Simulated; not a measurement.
# Single-point calculation, with input and output: NbIr

System: NbIr (2 atoms in the cell).
Method: DFT, PBEsol, all-electron LAPW, Dirac equation with spin-orbit coupling; levels and slopes on a fine mesh.

The structure derives from an entry of the Crystallography Open Database. It belongs to a series of runs on one base structure; here: spin-orbit coupling on. Figures and captions count atoms from 1; the log counts them from 0 in places.

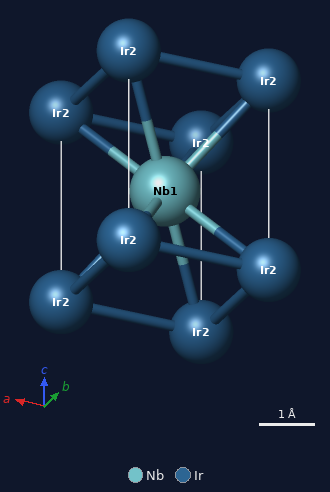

The structure as given in the input (ball-and-stick view of the cell of the calculation, seen at an oblique angle; atoms are numbered from 1 in the order of the input).

## Summary

```tsv
quantity	value
outcome	converged
space group (tolerance 0.01 Å)	P4/mmm (123)
electrons in bands (core shells apart)	70
free energy	−589623.9552 eV
Fermi energy	25.956 eV
net moment of the cell	0.00 μB
integrated absolute moment	0.00 μB
pressure	0.03 GPa
largest force (length of the vector)	under 0.001 eV/Å
hardware	1 thread of Intel Xeon (Sapphire Rapids), 64 GiB of memory available, shared host
wall time	20 min
peak memory	2 GiB
```

## Input
```yaml
crystal:
  lattice:
    - [2.83994236287, 0.0, 0.0]
    - [0.0, 2.83994236287, 0.0]
    - [0.0, 0.0, 3.8583712902]
  atoms:
    - { symbol: Nb, position: [0.5, 0.5, 0.5] }
    - { symbol: Ir, position: [0.0, 0.0, 0.0] }
kpoints:
  mp_grid: { grid: [14, 14, 10] }
scf:
  occupations: { method: fermi_dirac, width: 0.08 }
hamiltonian:
  xc: pbesol
  pseudopotentials: { kind: all_electron, lapw: { basis_error: 0.001 } }
magnetization:
  noncollinear: true
  spin_orbit: true
output:
  forces: true
  stress: true
  eigenvalues: true
  eigenstates:
    nscf_kmesh: { grid: [14, 14, 12] }
    de_dk: true
    e_range: [-14, 14]
checkpoint:
  write: ck
  write_wavefunctions: false
```

Run as:
```bash
dft run input.yaml --threads 1 --pin off --max-ram 3072MiB --backend cpu --events-out ev --progress --plain --runs-dir out
```

## Output
```
LAPW: plane waves up to 8.158 Å⁻¹, error target 1.0e-3 eV per atom; Dirac's equation on spinors; Nb in spheres of 1.365 Å, 29 of its electrons in bands; Ir in spheres of 1.420 Å, 41 of its electrons in bands (how accurate: hamiltonian.pseudopotentials.lapw.basis_error, Limitations)
Engine: dft, x86_64-unknown-linux-gnu
Pseudopotentials: kind: all_electron
Pseudopotential: Nb, LAPW, valence charge 29, lapw/all_electron/dirac/gaussian/Nb, Dirac's equation, gaussian nucleus
Pseudopotential: Ir, LAPW, valence charge 41, lapw/all_electron/dirac/gaussian/Ir, Dirac's equation, gaussian nucleus
Functional definition: PBEsol
  exchange = pbesol_x
  correlation = pbesol_c
non-collinear run that drives no moment, with spin-orbit: no starting moment large enough to seed its density (crystal.atoms[].spin), no starting occupations that ask for one, no magnetisation constraint and no magnetic field, so the semilocal B_xc is pinned to zero
Crystal: 2 atoms, lattice volume = 31.119 Å³
Basis set: ecut = 253.5859637825 eV, 287 PW (Γ), exchange–correlation at level 2
Bands: 84, of which v1, the nominal top of the filled ones, is band 70 counted from 1 (69 counted from 0)
Symmetry: 16 space group operations + 16 with time reversal
Magnetic group: BNS 123.340 (UNI 1000), of the structure as read, at distance tolerance 3.1e-5 Å
k-points: 216 of 1960
Non-local potential: Nb, projectors of the file, none
Non-local potential: Ir, projectors of the file, none
Initial density: superposition of atomic densities (chi_scale 0.1, normalization cell, long waves kept (reshape's long-wave potential 0.00 eV rms))
Initial wavefunctions: plane waves of lowest kinetic energy (no species holds an atomic orbital)
Functional: x = pbesol(κ = 0.804, μ = 0.12345679012345678), c = pbesol(β = 0.046)
iter 1 solved again at ethr=4.31e-3 eV; its pass at ethr=1.00e-1 eV (dr2=3.02e0 eV) is discarded
SCF iter   1: F=—  HF=-589625.241876 eV  |F-HF|=—  |Δ(HF+E_count)|=         —  Δρ=7.15e-2  dr2=3.02e0  dr2_m=0.00e0 (ungated)  ethr=4.31e-3  |M|=0.00e0 ∫|m|=0.00e0 μB  β_m=0.30  ⟨swp⟩=2.0  Hψ=110233  notcnv=0
preconditioner: auto → Kerker (q_TF=auto, 3.123 Å⁻¹)  [metal: Δε(μ)=0.009 eV  Ē_g=9.644 eV  σ=0.080 eV  W_gap=0.03  n_scr=14 (ndim 8)  ℏωp=24.9 eV  f_vac=0.000  D(μ)=1.40/eV (n_scr^D=14)]
spin=Noncollinear: Kerker preconditioning applied to the charge; magnetization (m_x, m_y, m_z) channels mix plain (no charge-response kernel on spin).
SCF iter   2: F=—  HF=-589624.222764 eV  |F-HF|=—  |Δ(HF+E_count)|=    1.02e0  Δρ=3.34e-2  dr2=4.86e-1  dr2_m=0.00e0 (ungated)  ethr=4.31e-3  |M|=0.00e0 ∫|m|=0.00e0 μB  β_m=0.35  ⟨swp⟩=2.0  Hψ=49196  notcnv=0
SCF iter   3: F=—  HF=-589624.025905 eV  |F-HF|=—  |Δ(HF+E_count)|=   1.97e-1  Δρ=2.50e-2  dr2=3.54e-1  dr2_m=0.00e0 (ungated)  ethr=6.94e-4  |M|=0.00e0 ∫|m|=0.00e0 μB  β_m=0.39  ⟨swp⟩=2.0  Hψ=54434  notcnv=0
SCF iter   4: F=—  HF=-589623.958062 eV  |F-HF|=—  |Δ(HF+E_count)|=         —  Δρ=1.10e-2  dr2=5.96e-2  dr2_m=0.00e0 (ungated)  ethr=5.06e-4  |M|=0.00e0 ∫|m|=0.00e0 μB  β_m=0.70  ⟨swp⟩=2.0  Hψ=49358  notcnv=0
the basis was enlarged: its passes take 9.4 MiB over the memory plan, 1 of 1 planned eigensolver slots
SCF iter   5: F=—  HF=-589623.959341 eV  |F-HF|=—  |Δ(HF+E_count)|=   1.28e-3  Δρ=5.93e-3  dr2=2.53e-2  dr2_m=0.00e0 (ungated)  ethr=8.52e-5  |M|=0.00e0 ∫|m|=0.00e0 μB  β_m=0.67  ⟨swp⟩=2.0  Hψ=53930  notcnv=0
iter 6 solved again at ethr=1.34e-6 eV; its pass at ethr=3.61e-5 eV (dr2=9.36e-4 eV) is discarded
SCF iter   6: F=—  HF=-589623.955310 eV  |F-HF|=—  |Δ(HF+E_count)|=   4.03e-3  Δρ=1.52e-3  dr2=9.36e-4  dr2_m=0.00e0 (ungated)  ethr=1.34e-6  |M|=0.00e0 ∫|m|=0.00e0 μB  β_m=0.71  ⟨swp⟩=2.0  Hψ=89776  notcnv=0
SCF iter   7: F=—  HF=-589623.955221 eV  |F-HF|=—  |Δ(HF+E_count)|=   8.83e-5  Δρ=7.01e-4  dr2=2.04e-4  dr2_m=0.00e0 (ungated)  ethr=1.34e-6  |M|=0.00e0 ∫|m|=0.00e0 μB  β_m=0.72  ⟨swp⟩=2.0  Hψ=53928  notcnv=0
SCF iter   8: F=—  HF=-589623.955189 eV  |F-HF|=—  |Δ(HF+E_count)|=   3.21e-5  Δρ=3.14e-4  dr2=5.76e-5  dr2_m=0.00e0 (ungated)  ethr=2.91e-7  |M|=0.00e0 ∫|m|=0.00e0 μB  β_m=0.85  ⟨swp⟩=2.0  Hψ=53926  notcnv=0
SCF iter   9: F=—  HF=-589623.955182 eV  |F-HF|=—  |Δ(HF+E_count)|=   7.09e-6  Δρ=6.43e-5  dr2=2.22e-6  dr2_m=0.00e0 (ungated)  ethr=8.23e-8  |M|=0.00e0 ∫|m|=0.00e0 μB  β_m=0.93  ⟨swp⟩=2.0  Hψ=53926  notcnv=0
SCF iter  10: F=—  HF=-589623.955182 eV  |F-HF|=—  |Δ(HF+E_count)|=   2.33e-7  Δρ=3.73e-5  dr2=7.14e-7  dr2_m=0.00e0 (ungated)  ethr=3.17e-9  |M|=0.00e0 ∫|m|=0.00e0 μB  β_m=0.96  ⟨swp⟩=2.0  Hψ=53926  notcnv=0
SCF iter  11: F=—  HF=-589623.955182 eV  |F-HF|=—  |Δ(HF+E_count)|=   5.39e-8  Δρ=2.67e-5  dr2=5.31e-7  dr2_m=0.00e0 (ungated)  ethr=1.02e-9  |M|=0.00e0 ∫|m|=0.00e0 μB  β_m=0.70  ⟨swp⟩=2.0  Hψ=53926  notcnv=0
SCF iter  12: F=—  HF=-589623.955182 eV  |F-HF|=—  |Δ(HF+E_count)|=   1.66e-7  Δρ=9.87e-6  dr2=7.10e-8  dr2_m=0.00e0 (ungated)  ethr=7.59e-10  |M|=0.00e0 ∫|m|=0.00e0 μB  β_m=0.62  ⟨swp⟩=2.0  Hψ=53926  notcnv=0
SCF iter  13: F=—  HF=-589623.955182 eV  |F-HF|=—  |Δ(HF+E_count)|=   2.79e-8  Δρ=3.65e-6  dr2=8.97e-9  dr2_m=0.00e0 (ungated)  ethr=1.01e-10  |M|=0.00e0 ∫|m|=0.00e0 μB  β_m=0.81  ⟨swp⟩=2.0  Hψ=53926  notcnv=0
SCF iter  14: F=—  HF=-589623.955182 eV  |F-HF|=—  |Δ(HF+E_count)|=   3.49e-9  Δρ=1.17e-6  dr2=9.36e-10  dr2_m=0.00e0 (ungated)  ethr=1.82e-11 (applied; sched 1.28e-11)  |M|=0.00e0 ∫|m|=0.00e0 μB  β_m=0.85  ⟨swp⟩=2.0  Hψ=53926  notcnv=0
SCF iter  15: F=—  HF=-589623.955182 eV  |F-HF|=—  |Δ(HF+E_count)|=  8.15e-10  Δρ=2.23e-7  dr2=1.46e-11  dr2_m=0.00e0 (ungated)  ethr=1.82e-11 (applied; sched 1.34e-12)  |M|=0.00e0 ∫|m|=0.00e0 μB  β_m=0.83  ⟨swp⟩=2.0  Hψ=53926  notcnv=0
SCF iter  16: F=-589623.955182 eV  HF=-589623.955182 eV  |F-HF|=5.82e-10  |Δ(HF+E_count)|=  1.16e-10  Δρ=7.66e-8  dr2=1.83e-12  dr2_m=0.00e0 (ungated)  ethr=1.82e-11 (applied; sched 1.00e-12)  |M|=0.00e0 ∫|m|=0.00e0 μB  ⟨swp⟩=2.0  Hψ=53926  notcnv=0
SCF 1 converged in 16 iterations: F = -589623.955182 eV  dr2 = 1.83e-12
```

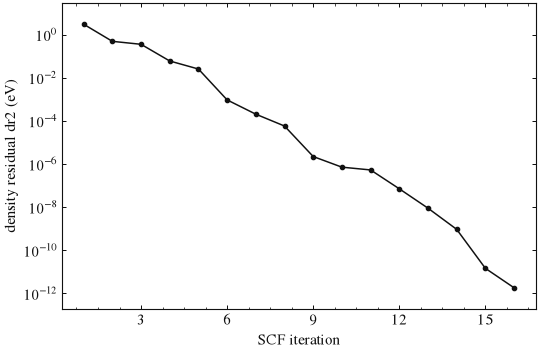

Convergence of the self-consistent field: density residual dr2 against the SCF iteration. The residual falls at every step.

```
NSCF: frozen V_eff on 252 k-points
SCF converged after 16 iterations
Magnetization: |M| = 0.0000 μB,  M = (+0.0000, +0.0000, +0.0000) μB
Absolute magnetization: 0.0000 μB (∫|m|)
  site 0: m = (+0.0000, +0.0000, +0.0000) μB, |m| = 0.0000 μB  (R = 1.36 Å)
  site 1: m = (+0.0000, +0.0000, +0.0000) μB, |m| = 0.0000 μB  (R = 1.42 Å)
Free energy (F): -589623.955182 eV
Harris-Foulkes:  -589623.955182 eV  (|F-HF|=5.82e-10)
Internal energy: -589623.919771 eV  (E = F + TS)
E sigma→0 (E₀):  -589623.937476 eV
Entropy (-TS):   -0.035411 eV (-17.705 meV/atom)
Fermi energy:    25.955862 eV
--- Per-component energies (eV) ---
  E_band       = -6614.825385
  E_kinetic    = 660686.738864
  E_xc         = -12547.839373
  E_electrostatic = -1237762.819262  (all electrons and nuclei)
  E_smearing   = -0.035411  (= −TS)
  E_closure    = 0.000000  (closes the sum)
  E_atoms      = -589601.456782  (free atoms, spherical and without spin; not in F)
  Σ components = -589623.955182   (vs F -589623.955182, Δ=0.00e0)
  Basis errors (estimates in eV, not in F): energy 1.9e-4 per atom: plane waves 1.5e-4 (7.8e-5 summed), levels above the bands 3.7e-62, relativity 2.1e-7, radial functions 3.9e-5, core shells 4.8e-7; eigenvalues (radial functions only) 3.9e-6; not estimated: angular momenta, meshes, grids; target (lapw.basis_error) 1.0e-3; muffin-tin radii Nb 1.365 Å, Ir 1.420 Å
--- Forces (eV/Å), atoms counted from 1 ---
  atom   1  Nb     0.00000000     0.00000000     0.00000000
  atom   2  Ir     0.00000000     0.00000000     0.00000000
  max |Σ_I F_I| component: 4.54e-27 eV/Å
--- Stress (GPa, compression-positive) ---
       -0.198558       0.000000       0.000000
        0.000000      -0.198558       0.000000
        0.000000       0.000000       0.491777
  P = ⅓ Tr σ = 0.0316 GPa (0.316 kbar)
--- Band table (eV; the first three rows and the last of 216) ---
  k-point 0: bands = ["-327.3303", "-327.3303", "-311.8294", "-311.8294", "-311.8189", "-311.8189", "-267.6580", "-267.6580", "-267.6370", "-267.6370", "-252.0106", "-252.0106", "-252.0012", "-252.0012", "-251.9700", "-251.9700", "-168.3041", "-168.3041", "-168.2930", "-168.2930", "-165.4184", "-165.4184", "-165.4124", "-165.4124", "-165.4005", "-165.4005", "-65.9355", "-65.9355", "-32.8110", "-32.8110", "-31.9671", "-31.9671", "-31.9598", "-31.9598", "-31.9267", "-31.9267", "-28.8527", "-28.8527", "-28.8470", "-28.8470", "-28.8156", "-28.8156", "-28.8087", "-28.8087", "-28.7522", "-28.7522", "-19.2637", "-19.2637", "-19.1233", "-19.1233", "-6.0290", "-6.0290", "-3.9997", "-3.9997", "-3.6452", "-3.6452", "17.3652", "17.3652", "19.9185", "19.9185", "20.3083", "20.3083", "23.4365", "23.4365", "23.7697", "23.7697", "24.9179", "24.9179", "25.8153", "25.8153", "27.4878", "27.4878", "29.5883", "29.5883", "30.3972", "30.3972", "30.3995", "30.3995", "30.7386", "30.7386", "36.9465", "36.9465", "37.9423", "37.9423"]
  k-point 1: bands = ["-327.3303", "-327.3303", "-311.8294", "-311.8294", "-311.8189", "-311.8189", "-267.6580", "-267.6580", "-267.6370", "-267.6370", "-252.0106", "-252.0106", "-252.0012", "-252.0012", "-251.9700", "-251.9700", "-168.3041", "-168.3041", "-168.2930", "-168.2930", "-165.4184", "-165.4184", "-165.4124", "-165.4124", "-165.4005", "-165.4005", "-65.9355", "-65.9355", "-32.8113", "-32.8113", "-31.9671", "-31.9671", "-31.9598", "-31.9598", "-31.9267", "-31.9267", "-28.8527", "-28.8527", "-28.8470", "-28.8470", "-28.8156", "-28.8156", "-28.8087", "-28.8087", "-28.7519", "-28.7519", "-19.2625", "-19.2625", "-19.1232", "-19.1232", "-6.0331", "-6.0331", "-4.0073", "-4.0073", "-3.6463", "-3.6463", "17.5118", "17.5118", "20.0107", "20.0107", "20.3641", "20.3641", "23.4959", "23.4959", "23.8302", "23.8302", "24.8079", "24.8079", "25.8223", "25.8223", "27.2744", "27.2744", "29.1812", "29.1812", "30.1136", "30.1136", "30.2591", "30.2591", "30.5276", "30.5276", "37.3820", "37.3820", "38.4068", "38.4068"]
  k-point 2: bands = ["-327.3303", "-327.3303", "-311.8294", "-311.8294", "-311.8189", "-311.8189", "-267.6580", "-267.6580", "-267.6370", "-267.6370", "-252.0106", "-252.0106", "-252.0012", "-252.0012", "-251.9700", "-251.9700", "-168.3041", "-168.3041", "-168.2930", "-168.2930", "-165.4184", "-165.4184", "-165.4124", "-165.4124", "-165.4005", "-165.4005", "-65.9355", "-65.9355", "-32.8122", "-32.8122", "-31.9671", "-31.9671", "-31.9598", "-31.9598", "-31.9267", "-31.9267", "-28.8528", "-28.8528", "-28.8470", "-28.8470", "-28.8156", "-28.8156", "-28.8087", "-28.8087", "-28.7513", "-28.7513", "-19.2595", "-19.2595", "-19.1227", "-19.1227", "-6.0439", "-6.0439", "-4.0271", "-4.0271", "-3.6492", "-3.6492", "17.9297", "17.9297", "20.2724", "20.2724", "20.5233", "20.5233", "23.6605", "23.6605", "23.9803", "23.9803", "24.5246", "24.5246", "25.8588", "25.8588", "26.6105", "26.6105", "28.3488", "28.3488", "29.3991", "29.3991", "29.6199", "29.6199", "30.3252", "30.3252", "38.5370", "38.5370", "39.5995", "39.5995"]
  k-point 215: bands = ["-327.3303", "-327.3303", "-311.8294", "-311.8294", "-311.8189", "-311.8189", "-267.6580", "-267.6580", "-267.6370", "-267.6370", "-252.0106", "-252.0106", "-252.0012", "-252.0012", "-251.9700", "-251.9700", "-168.3041", "-168.3041", "-168.2930", "-168.2930", "-165.4184", "-165.4184", "-165.4124", "-165.4124", "-165.4004", "-165.4004", "-65.9117", "-65.9117", "-32.8849", "-32.8849", "-31.9674", "-31.9674", "-31.9605", "-31.9605", "-31.9266", "-31.9266", "-28.8534", "-28.8534", "-28.8474", "-28.8474", "-28.8153", "-28.8153", "-28.8107", "-28.8107", "-28.5159", "-28.5159", "-19.4283", "-19.4283", "-19.3183", "-19.3183", "-6.4930", "-6.4930", "-4.5807", "-4.5807", "-4.2245", "-4.2245", "21.1510", "21.1510", "22.1739", "22.1739", "22.1894", "22.1894", "22.5906", "22.5906", "23.5325", "23.5325", "23.9803", "23.9803", "24.6955", "24.6955", "27.4148", "27.4148", "28.4571", "28.4571", "32.0465", "32.0465", "32.7010", "32.7010", "35.5927", "35.5927", "36.7795", "36.7795", "36.7863", "36.7863"]
--- Fermi surface from the table of eigenstates, both spin states counted (twice the sheets' area in a run without spin) ---
  How far the three rows differ hints at the mesh's error and does not bound it.
  reading                E - E_F (eV)   area (Å⁻²)  resistivity times mean free path along x, y, z (Ω·m²), under one mean free path over the surface
  by tetrahedra               -0.0150       50.616  5.9314e-16  5.9314e-16  6.2692e-16
  by the states' slopes       -0.0077       54.410  5.3553e-16  5.3553e-16  6.2317e-16
  on every second point       -0.0203       49.337  6.1368e-16  6.1368e-16  6.3193e-16
```
